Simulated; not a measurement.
# CN (doublet): PBE, BLYP, r2SCAN, B97M-V, PBE0, B3LYP, wB97M-V over vertical spin and charge gaps, def2-QZVPP

How well do these functionals follow the top wave-function level for CN (doublet) over vertical spin and charge gaps?

Computed with an electronic-structure code, Gaussian basis. Level: def2-QZVPP, all electrons in the functionals.

The runs, in order: PBE, BLYP, r2SCAN, B97M-V, PBE0, B3LYP, wB97M-V, at charge 0, doublet; charge 0, quartet; charge 1, singlet; charge 1, triplet.

2 further runs of the same task are left out: 2 set aside as unsound or not needed.

### 1 The geometry

The geometry is a PBE0/def2-TZVP stationary point (not a proven minimum).

2 atoms, charge 0, spin multiplicity 2.

Atoms are counted from 1 here; the program's logs count them from 0.

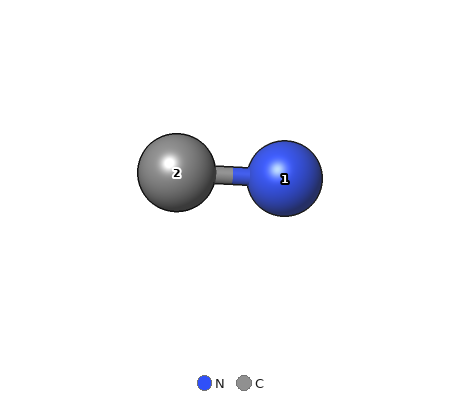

The structure; nitrogen blue, carbon grey; atoms are numbered from 1 in the order of the file.

No dispersion term is added; B97M-V, wB97M-V hold VV10 nonlocal correlation. B3LYP takes the VWN-RPA correlation.

The geometry shown and the zero of energy belong to the point charge 0, doublet. The yardstick, UCCSD(T), and other wave-function levels (R restricted, U unrestricted, valence and pair active spaces) come from earlier runs.

### 2 PBE, charge 0, doublet

File in.yaml:

```yaml
crystal:
  periodic: [false, false, false]
  atoms:
    - {symbol: N, position_ang: [0.000000, 0.000000, 0.000000]}
    - {symbol: C, position_ang: [0.000000, 0.000000, 1.160084]}
basis:
  gaussian: {orbitals: "def2-QZVPP.json"}
magnetization: {spin_polarized: true, initial_magnetization: 1}
hamiltonian: {xc: {name: PBE}}
output: {orbitals: {seedname: orbitals}}
```

Started as:

```console
$ dft run in.yaml --threads 1 --pin off --events-out ev --progress --plain --max-ram 2393MiB
```

The program printed, shortened:

```text
Functional definition: PBE
  name "PBE"
  cite "Perdew, Burke & Ernzerhof, Phys. Rev. Lett. 77, 3865 (1996) doi:10.1103/PhysRevLett.77.3865"
  parent pbe
[...]
338 factors; their error is unknown
[...]
mean field -2521.07790019 eV, -92.6479039839 hartree, gradient 2.4e-6 eV, S^2 0.755717; 3 other end points of the search recorded, 0 dependent functions left out
reference -2521.07792865 eV, -92.6479050297 hartree; 7, 6 occupied and 107, 108 virtual orbitals, 338 factors
Total energy: -2521.07792865 eV, -92.6479050297 hartree
```

It took 2.5 s on 1 thread of Arm Neoverse V1, shared host.

From the report: ⟨S²⟩ of the determinant 0.756 (pure doublet: 0.75).

### 3 PBE, charge 0, quartet

in.yaml, as its differences from that of step 2:

```diff
@@ -7,3 +7,3 @@
   gaussian: {orbitals: "def2-QZVPP.json"}
-magnetization: {spin_polarized: true, initial_magnetization: 1}
+magnetization: {spin_polarized: true, initial_magnetization: 3}
 hamiltonian: {xc: {name: PBE}}
```

The command is unchanged.

The program printed, shortened:

```text
Functional definition: PBE
  name "PBE"
  cite "Perdew, Burke & Ernzerhof, Phys. Rev. Lett. 77, 3865 (1996) doi:10.1103/PhysRevLett.77.3865"
  parent pbe
[...]
338 factors; their error is unknown
[...]
mean field -2514.50449683 eV, -92.4063358661 hartree, gradient 1.1e-5 eV, S^2 3.756393; 8 other end points of the search recorded, 0 dependent functions left out
reference -2514.50452807 eV, -92.4063370142 hartree; 8, 5 occupied and 106, 109 virtual orbitals, 338 factors
Total energy: -2514.50452807 eV, -92.4063370142 hartree
```

It took 7.5 s on 1 thread of Arm Neoverse V1, shared host.

From the report: ⟨S²⟩ of the determinant 3.756 (pure quartet: 3.75).

From charge 0, doublet: +634.2 kJ/mol.

### 4 PBE, charge 1, singlet

in.yaml, as its differences from that of step 3:

```diff
@@ -7,3 +7,4 @@
   gaussian: {orbitals: "def2-QZVPP.json"}
-magnetization: {spin_polarized: true, initial_magnetization: 3}
+total_charge: 1
+magnetization: {spin_polarized: true, initial_magnetization: 0}
 hamiltonian: {xc: {name: PBE}}
```

Launched as before.

The program printed, shortened:

```text
Functional definition: PBE
  name "PBE"
  cite "Perdew, Burke & Ernzerhof, Phys. Rev. Lett. 77, 3865 (1996) doi:10.1103/PhysRevLett.77.3865"
  parent pbe
[...]
338 factors; their error is unknown
[...]
mean field -2506.71075035 eV, -92.1199209659 hartree, gradient 3.2e-6 eV, S^2 0.735302; 20 other end points of the search recorded, 0 dependent functions left out
reference -2506.71077476 eV, -92.1199218628 hartree; 6, 6 occupied and 108, 108 virtual orbitals, 338 factors
Total energy: -2506.71077476 eV, -92.1199218628 hartree
```

Wall time 22 s (1 thread of Arm Neoverse V1, shared host).

From the report: ⟨S²⟩ of the determinant 0.735 (pure singlet: 0.00). The determinant is far from a pure spin state, so its energy mixes those of several spin states (harmless only where they are near-degenerate, as at dissociation).

From charge 0, doublet: +1386.2 kJ/mol.

### 5 PBE, charge 1, triplet

in.yaml, as its differences from that of step 4:

```diff
@@ -8,3 +8,3 @@
 total_charge: 1
-magnetization: {spin_polarized: true, initial_magnetization: 0}
+magnetization: {spin_polarized: true, initial_magnetization: 2}
 hamiltonian: {xc: {name: PBE}}
```

Same command.

The program printed, shortened:

```text
Functional definition: PBE
  name "PBE"
  cite "Perdew, Burke & Ernzerhof, Phys. Rev. Lett. 77, 3865 (1996) doi:10.1103/PhysRevLett.77.3865"
  parent pbe
[...]
338 factors; their error is unknown
[...]
mean field -2506.74770568 eV, -92.1212790490 hartree, gradient 7.3e-6 eV, S^2 2.004215; 5 other end points of the search recorded, 0 dependent functions left out
reference -2506.74773042 eV, -92.1212799583 hartree; 7, 5 occupied and 107, 109 virtual orbitals, 338 factors
Total energy: -2506.74773042 eV, -92.1212799583 hartree
```

Run time: 3.9 s. Hardware: 1 thread of Arm Neoverse V1, shared host.

From the report: ⟨S²⟩ of the determinant 2.004 (pure triplet: 2.00).

From charge 0, doublet: +1382.7 kJ/mol.

### 6 BLYP, charge 0, doublet

File in.yaml:

```yaml
crystal:
  periodic: [false, false, false]
  atoms:
    - {symbol: N, position_ang: [0.000000, 0.000000, 0.000000]}
    - {symbol: C, position_ang: [0.000000, 0.000000, 1.160084]}
basis:
  gaussian: {orbitals: "def2-QZVPP.json"}
magnetization: {spin_polarized: true, initial_magnetization: 1}
hamiltonian: {xc: {name: BLYP}}
```

The command is unchanged.

The program printed, shortened:

```text
Functional definition: BLYP
  name "BLYP"
  cite "Becke, Phys. Rev. A 38, 3098 (1988) doi:10.1103/PhysRevA.38.3098"
  cite "Lee, Yang & Parr, Phys. Rev. B 37, 785 (1988) doi:10.1103/PhysRevB.37.785"
[...]
338 factors; their error is unknown
[...]
mean field -2523.75634459 eV, -92.7463350002 hartree, gradient 5.0e-5 eV, S^2 0.754393; 4 other end points of the search recorded, 0 dependent functions left out
reference -2523.75658014 eV, -92.7463436564 hartree; 7, 6 occupied and 107, 108 virtual orbitals, 338 factors
Total energy: -2523.75658014 eV, -92.7463436564 hartree
```

Run time: 3.1 s. Hardware: 1 thread of Arm Neoverse V1, shared host.

From the report: ⟨S²⟩ of the determinant 0.754 (pure doublet: 0.75).

### 7 BLYP, charge 0, quartet

in.yaml, as its differences from that of step 6:

```diff
@@ -7,3 +7,3 @@
   gaussian: {orbitals: "def2-QZVPP.json"}
-magnetization: {spin_polarized: true, initial_magnetization: 1}
+magnetization: {spin_polarized: true, initial_magnetization: 3}
 hamiltonian: {xc: {name: BLYP}}
```

Same command.

The program printed, shortened:

```text
Functional definition: BLYP
  name "BLYP"
  cite "Becke, Phys. Rev. A 38, 3098 (1988) doi:10.1103/PhysRevA.38.3098"
  cite "Lee, Yang & Parr, Phys. Rev. B 37, 785 (1988) doi:10.1103/PhysRevB.37.785"
[...]
338 factors; their error is unknown
[...]
mean field -2517.09660998 eV, -92.5015942676 hartree, gradient 2.3e-5 eV, S^2 3.754705; 10 other end points of the search recorded, 0 dependent functions left out
reference -2517.09684615 eV, -92.5016029465 hartree; 8, 5 occupied and 106, 109 virtual orbitals, 338 factors
Total energy: -2517.09684615 eV, -92.5016029465 hartree
```

Run time: 7.5 s. Hardware: 1 thread of Arm Neoverse V1, shared host.

From the report: ⟨S²⟩ of the determinant 3.755 (pure quartet: 3.75).

From charge 0, doublet: +642.6 kJ/mol.

### 8 BLYP, charge 1, singlet

in.yaml, as its differences from that of step 7:

```diff
@@ -7,3 +7,4 @@
   gaussian: {orbitals: "def2-QZVPP.json"}
-magnetization: {spin_polarized: true, initial_magnetization: 3}
+total_charge: 1
+magnetization: {spin_polarized: true, initial_magnetization: 0}
 hamiltonian: {xc: {name: BLYP}}
```

Same command.

The program printed, shortened:

```text
Functional definition: BLYP
  name "BLYP"
  cite "Becke, Phys. Rev. A 38, 3098 (1988) doi:10.1103/PhysRevA.38.3098"
  cite "Lee, Yang & Parr, Phys. Rev. B 37, 785 (1988) doi:10.1103/PhysRevB.37.785"
[...]
338 factors; their error is unknown
[...]
mean field -2509.49342209 eV, -92.2221822662 hartree, gradient 1.7e-6 eV, S^2 0.751833; 19 other end points of the search recorded, 0 dependent functions left out
reference -2509.49362257 eV, -92.2221896336 hartree; 6, 6 occupied and 108, 108 virtual orbitals, 338 factors
Total energy: -2509.49362257 eV, -92.2221896336 hartree
```

Run time: 19 s. Hardware: 1 thread of Arm Neoverse V1, shared host.

From the report: ⟨S²⟩ of the determinant 0.752 (pure singlet: 0.00). The determinant is far from a pure spin state, so its energy mixes those of several spin states (harmless only where they are near-degenerate, as at dissociation).

From charge 0, doublet: +1376.2 kJ/mol.

### 9 BLYP, charge 1, triplet

in.yaml, as its differences from that of step 8:

```diff
@@ -8,3 +8,3 @@
 total_charge: 1
-magnetization: {spin_polarized: true, initial_magnetization: 0}
+magnetization: {spin_polarized: true, initial_magnetization: 2}
 hamiltonian: {xc: {name: BLYP}}
```

Launched as before.

The program printed, shortened:

```text
Functional definition: BLYP
  name "BLYP"
  cite "Becke, Phys. Rev. A 38, 3098 (1988) doi:10.1103/PhysRevA.38.3098"
  cite "Lee, Yang & Parr, Phys. Rev. B 37, 785 (1988) doi:10.1103/PhysRevB.37.785"
[...]
338 factors; their error is unknown
[...]
mean field -2509.52436328 eV, -92.2233193337 hartree, gradient 1.5e-5 eV, S^2 2.003035; 7 other end points of the search recorded, 0 dependent functions left out
reference -2509.52456497 eV, -92.2233267457 hartree; 7, 5 occupied and 107, 109 virtual orbitals, 338 factors
Total energy: -2509.52456497 eV, -92.2233267457 hartree
```

Run time: 4 s. Hardware: 1 thread of Arm Neoverse V1, shared host.

From the report: ⟨S²⟩ of the determinant 2.003 (pure triplet: 2.00).

From charge 0, doublet: +1373.2 kJ/mol.

### 10 r2SCAN, charge 0, doublet

File in.yaml:

```yaml
crystal:
  periodic: [false, false, false]
  atoms:
    - {symbol: N, position_ang: [0.000000, 0.000000, 0.000000]}
    - {symbol: C, position_ang: [0.000000, 0.000000, 1.160084]}
basis:
  gaussian: {orbitals: "def2-QZVPP.json"}
magnetization: {spin_polarized: true, initial_magnetization: 1}
hamiltonian: {xc: {name: r2SCAN}}
```

The command is unchanged.

The program printed, shortened:

```text
Functional definition: r2SCAN
  name "r2SCAN"
  cite "Furness, Kaplan, Ning, Perdew & Sun, J. Phys. Chem. Lett. 11, 8208 (2020) doi:10.1021/acs.jpclett.0c02405"
  cite "Furness, Kaplan, Ning, Perdew & Sun, J. Phys. Chem. Lett. 11, 9248 (2020) doi:10.1021/acs.jpclett.0c03077"
  parent r2scan
[...]
338 factors; their error is unknown
[...]
mean field -2522.56047477 eV, -92.7023875951 hartree, gradient 2.1e-5 eV, S^2 0.764012; 2 other end points of the search recorded, 0 dependent functions left out
reference -2522.56048486 eV, -92.7023879655 hartree; 7, 6 occupied and 107, 108 virtual orbitals, 338 factors
Total energy: -2522.56048486 eV, -92.7023879655 hartree
```

Run time: 3.6 s. Hardware: 1 thread of Arm Neoverse V1, shared host.

From the report: ⟨S²⟩ of the determinant 0.764 (pure doublet: 0.75).

### 11 r2SCAN, charge 0, quartet

in.yaml, as its differences from that of step 10:

```diff
@@ -7,3 +7,3 @@
   gaussian: {orbitals: "def2-QZVPP.json"}
-magnetization: {spin_polarized: true, initial_magnetization: 1}
+magnetization: {spin_polarized: true, initial_magnetization: 3}
 hamiltonian: {xc: {name: r2SCAN}}
```

The command is unchanged.

The program printed, shortened:

```text
Functional definition: r2SCAN
  name "r2SCAN"
  cite "Furness, Kaplan, Ning, Perdew & Sun, J. Phys. Chem. Lett. 11, 8208 (2020) doi:10.1021/acs.jpclett.0c02405"
  cite "Furness, Kaplan, Ning, Perdew & Sun, J. Phys. Chem. Lett. 11, 9248 (2020) doi:10.1021/acs.jpclett.0c03077"
  parent r2scan
[...]
338 factors; their error is unknown
[...]
mean field -2516.36449525 eV, -92.4746895472 hartree, gradient 6.3e-5 eV, S^2 3.762952; 3 other end points of the search recorded, 0 dependent functions left out
reference -2516.36450649 eV, -92.4746899603 hartree; 8, 5 occupied and 106, 109 virtual orbitals, 338 factors
Total energy: -2516.36450649 eV, -92.4746899603 hartree
```

It took 8.5 s on 1 thread of Arm Neoverse V1, shared host.

From the report: ⟨S²⟩ of the determinant 3.763 (pure quartet: 3.75).

From charge 0, doublet: +597.8 kJ/mol.

### 12 r2SCAN, charge 1, singlet

in.yaml, as its differences from that of step 11:

```diff
@@ -7,3 +7,4 @@
   gaussian: {orbitals: "def2-QZVPP.json"}
-magnetization: {spin_polarized: true, initial_magnetization: 3}
+total_charge: 1
+magnetization: {spin_polarized: true, initial_magnetization: 0}
 hamiltonian: {xc: {name: r2SCAN}}
```

Same command.

The program printed, shortened:

```text
Functional definition: r2SCAN
  name "r2SCAN"
  cite "Furness, Kaplan, Ning, Perdew & Sun, J. Phys. Chem. Lett. 11, 8208 (2020) doi:10.1021/acs.jpclett.0c02405"
  cite "Furness, Kaplan, Ning, Perdew & Sun, J. Phys. Chem. Lett. 11, 9248 (2020) doi:10.1021/acs.jpclett.0c03077"
  parent r2scan
[...]
338 factors; their error is unknown
[...]
mean field -2508.24419423 eV, -92.1762739889 hartree, gradient 7.2e-6 eV, S^2 0.926813; 5 other end points of the search recorded, 0 dependent functions left out
reference -2508.24420207 eV, -92.1762742770 hartree; 6, 6 occupied and 108, 108 virtual orbitals, 338 factors
Total energy: -2508.24420207 eV, -92.1762742770 hartree
```

It took 18 s on 1 thread of Arm Neoverse V1, shared host.

From the report: ⟨S²⟩ of the determinant 0.927 (pure singlet: 0.00). The determinant is far from a pure spin state, so its energy mixes those of several spin states (harmless only where they are near-degenerate, as at dissociation).

From charge 0, doublet: +1381.3 kJ/mol.

### 13 r2SCAN, charge 1, triplet

in.yaml, as its differences from that of step 12:

```diff
@@ -8,3 +8,3 @@
 total_charge: 1
-magnetization: {spin_polarized: true, initial_magnetization: 0}
+magnetization: {spin_polarized: true, initial_magnetization: 2}
 hamiltonian: {xc: {name: r2SCAN}}
```

The command is unchanged.

The program printed, shortened:

```text
Functional definition: r2SCAN
  name "r2SCAN"
  cite "Furness, Kaplan, Ning, Perdew & Sun, J. Phys. Chem. Lett. 11, 8208 (2020) doi:10.1021/acs.jpclett.0c02405"
  cite "Furness, Kaplan, Ning, Perdew & Sun, J. Phys. Chem. Lett. 11, 9248 (2020) doi:10.1021/acs.jpclett.0c03077"
  parent r2scan
[...]
338 factors; their error is unknown
[...]
mean field -2508.40749718 eV, -92.1822752616 hartree, gradient 4.5e-6 eV, S^2 2.011098; 2 other end points of the search recorded, 0 dependent functions left out
reference -2508.40750444 eV, -92.1822755286 hartree; 7, 5 occupied and 107, 109 virtual orbitals, 338 factors
Total energy: -2508.40750444 eV, -92.1822755286 hartree
```

It took 6.5 s on 1 thread of Arm Neoverse V1, shared host.

From the report: ⟨S²⟩ of the determinant 2.011 (pure triplet: 2.00).

From charge 0, doublet: +1365.6 kJ/mol.

### 14 B97M-V, charge 0, doublet

File in.yaml:

```yaml
crystal:
  periodic: [false, false, false]
  atoms:
    - {symbol: N, position_ang: [0.000000, 0.000000, 0.000000]}
    - {symbol: C, position_ang: [0.000000, 0.000000, 1.160084]}
basis:
  gaussian: {orbitals: "def2-QZVPP.json"}
magnetization: {spin_polarized: true, initial_magnetization: 1}
hamiltonian: {xc: {name: B97M-V}}
```

Launched as before.

The program printed, shortened:

```text
Functional definition: B97M-V
  name "B97M-V"
  cite "Mardirossian & Head-Gordon, J. Chem. Phys. 142, 074111 (2015) doi:10.1063/1.4907719"
  cite "Becke, J. Chem. Phys. 107, 8554 (1997) doi:10.1063/1.475007"
  cite "Vydrov & Van Voorhis, J. Chem. Phys. 133, 244103 (2010) doi:10.1063/1.3521275"
  # Of w^i u^j: cxij and so on, Table III.
[...]
  gx(w, u) = cx00 + cx01*u + cx02*u^2 + (cx10 + cx11*u)*w
[...]
  gos(w, u) = cos00 + cos01*u + cos03*u^3 + cos10*w + cos32*w^3*u^2
[...]
      + integral(e_c_pw_mod_opposite_spin*gos(b97_w_opposite, b97_u_opposite)) + vv10(b, c)
338 factors; their error is unknown
[...]
mean field -2523.68151960 eV, -92.7435852325 hartree, gradient 2.9e-5 eV, S^2 0.761113; 1 other end points of the search recorded, 0 dependent functions left out
reference -2523.68156127 eV, -92.7435867637 hartree; 7, 6 occupied and 107, 108 virtual orbitals, 338 factors
Total energy: -2523.68156127 eV, -92.7435867637 hartree
```

It took 4.7 s on 1 thread of Arm Neoverse V1, shared host.

From the report: ⟨S²⟩ of the determinant 0.761 (pure doublet: 0.75).

### 15 B97M-V, charge 0, quartet

in.yaml, as its differences from that of step 14:

```diff
@@ -7,3 +7,3 @@
   gaussian: {orbitals: "def2-QZVPP.json"}
-magnetization: {spin_polarized: true, initial_magnetization: 1}
+magnetization: {spin_polarized: true, initial_magnetization: 3}
 hamiltonian: {xc: {name: B97M-V}}
```

The command is unchanged.

The program printed, shortened:

```text
Functional definition: B97M-V
  name "B97M-V"
  cite "Mardirossian & Head-Gordon, J. Chem. Phys. 142, 074111 (2015) doi:10.1063/1.4907719"
  cite "Becke, J. Chem. Phys. 107, 8554 (1997) doi:10.1063/1.475007"
  cite "Vydrov & Van Voorhis, J. Chem. Phys. 133, 244103 (2010) doi:10.1063/1.3521275"
  # Of w^i u^j: cxij and so on, Table III.
[...]
  gx(w, u) = cx00 + cx01*u + cx02*u^2 + (cx10 + cx11*u)*w
[...]
  gos(w, u) = cos00 + cos01*u + cos03*u^3 + cos10*w + cos32*w^3*u^2
[...]
      + integral(e_c_pw_mod_opposite_spin*gos(b97_w_opposite, b97_u_opposite)) + vv10(b, c)
338 factors; their error is unknown
[...]
mean field -2517.27963781 eV, -92.5083204161 hartree, gradient 4.8e-5 eV, S^2 3.761302; 3 other end points of the search recorded, 0 dependent functions left out
reference -2517.27968247 eV, -92.5083220573 hartree; 8, 5 occupied and 106, 109 virtual orbitals, 338 factors
Total energy: -2517.27968247 eV, -92.5083220573 hartree
```

Wall time 8.5 s (1 thread of Arm Neoverse V1, shared host).

From the report: ⟨S²⟩ of the determinant 3.761 (pure quartet: 3.75).

From charge 0, doublet: +617.7 kJ/mol.

### 16 B97M-V, charge 1, singlet

in.yaml, as its differences from that of step 15:

```diff
@@ -7,3 +7,4 @@
   gaussian: {orbitals: "def2-QZVPP.json"}
-magnetization: {spin_polarized: true, initial_magnetization: 3}
+total_charge: 1
+magnetization: {spin_polarized: true, initial_magnetization: 0}
 hamiltonian: {xc: {name: B97M-V}}
```

The command is unchanged.

The program printed, shortened:

```text
Functional definition: B97M-V
  name "B97M-V"
  cite "Mardirossian & Head-Gordon, J. Chem. Phys. 142, 074111 (2015) doi:10.1063/1.4907719"
  cite "Becke, J. Chem. Phys. 107, 8554 (1997) doi:10.1063/1.475007"
  cite "Vydrov & Van Voorhis, J. Chem. Phys. 133, 244103 (2010) doi:10.1063/1.3521275"
  # Of w^i u^j: cxij and so on, Table III.
[...]
  gx(w, u) = cx00 + cx01*u + cx02*u^2 + (cx10 + cx11*u)*w
[...]
  gos(w, u) = cos00 + cos01*u + cos03*u^3 + cos10*w + cos32*w^3*u^2
[...]
      + integral(e_c_pw_mod_opposite_spin*gos(b97_w_opposite, b97_u_opposite)) + vv10(b, c)
338 factors; their error is unknown
[...]
mean field -2509.28200689 eV, -92.2144129008 hartree, gradient 1.9e-6 eV, S^2 0.910671; 19 other end points of the search recorded, 0 dependent functions left out
reference -2509.28204106 eV, -92.2144141564 hartree; 6, 6 occupied and 108, 108 virtual orbitals, 338 factors
Total energy: -2509.28204106 eV, -92.2144141564 hartree
```

It took 52 s on 1 thread of Arm Neoverse V1, shared host.

From the report: ⟨S²⟩ of the determinant 0.911 (pure singlet: 0.00). The determinant is far from a pure spin state, so its energy mixes those of several spin states (harmless only where they are near-degenerate, as at dissociation).

From charge 0, doublet: +1389.3 kJ/mol.

### 17 B97M-V, charge 1, triplet

in.yaml, as its differences from that of step 16:

```diff
@@ -8,3 +8,3 @@
 total_charge: 1
-magnetization: {spin_polarized: true, initial_magnetization: 0}
+magnetization: {spin_polarized: true, initial_magnetization: 2}
 hamiltonian: {xc: {name: B97M-V}}
```

The command is unchanged.

The program printed, shortened:

```text
Functional definition: B97M-V
  name "B97M-V"
  cite "Mardirossian & Head-Gordon, J. Chem. Phys. 142, 074111 (2015) doi:10.1063/1.4907719"
  cite "Becke, J. Chem. Phys. 107, 8554 (1997) doi:10.1063/1.475007"
  cite "Vydrov & Van Voorhis, J. Chem. Phys. 133, 244103 (2010) doi:10.1063/1.3521275"
  # Of w^i u^j: cxij and so on, Table III.
[...]
  gx(w, u) = cx00 + cx01*u + cx02*u^2 + (cx10 + cx11*u)*w
[...]
  gos(w, u) = cos00 + cos01*u + cos03*u^3 + cos10*w + cos32*w^3*u^2
[...]
      + integral(e_c_pw_mod_opposite_spin*gos(b97_w_opposite, b97_u_opposite)) + vv10(b, c)
338 factors; their error is unknown
[...]
mean field -2509.63484317 eV, -92.2273793948 hartree, gradient 4.2e-5 eV, S^2 2.008401; 2 other end points of the search recorded, 0 dependent functions left out
reference -2509.63487742 eV, -92.2273806534 hartree; 7, 5 occupied and 107, 109 virtual orbitals, 338 factors
Total energy: -2509.63487742 eV, -92.2273806534 hartree
```

It took 6 s on 1 thread of Arm Neoverse V1, shared host.

From the report: ⟨S²⟩ of the determinant 2.008 (pure triplet: 2.00).

From charge 0, doublet: +1355.3 kJ/mol.

### 18 PBE0, charge 0, doublet

File in.yaml:

```yaml
crystal:
  periodic: [false, false, false]
  atoms:
    - {symbol: N, position_ang: [0.000000, 0.000000, 0.000000]}
    - {symbol: C, position_ang: [0.000000, 0.000000, 1.160084]}
basis:
  gaussian: {orbitals: "def2-QZVPP.json"}
magnetization: {spin_polarized: true, initial_magnetization: 1}
hamiltonian: {xc: {name: PBE0}}
output: {orbitals: {seedname: orbitals}}
```

Launched as before.

The program printed, shortened:

```text
Functional definition: PBE0
  name "PBE0"
  cite "Adamo & Barone, J. Chem. Phys. 110, 6158 (1999) doi:10.1063/1.478522"
  cite "Perdew, Burke & Ernzerhof, Phys. Rev. Lett. 77, 3865 (1996) doi:10.1103/PhysRevLett.77.3865"
  parent pbe
[...]
338 factors; their error is unknown
[...]
mean field -2520.82277905 eV, -92.6385284551 hartree, gradient 1.9e-5 eV, S^2 0.763558; 1 other end points of the search recorded, 0 dependent functions left out
reference -2520.82280051 eV, -92.6385292435 hartree; 7, 6 occupied and 107, 108 virtual orbitals, 338 factors
Total energy: -2520.82280051 eV, -92.6385292435 hartree
```

Wall time 1.6 s (1 thread of Arm Neoverse V1, shared host).

From the report: ⟨S²⟩ of the determinant 0.764 (pure doublet: 0.75).

[end of part 1 of 2]
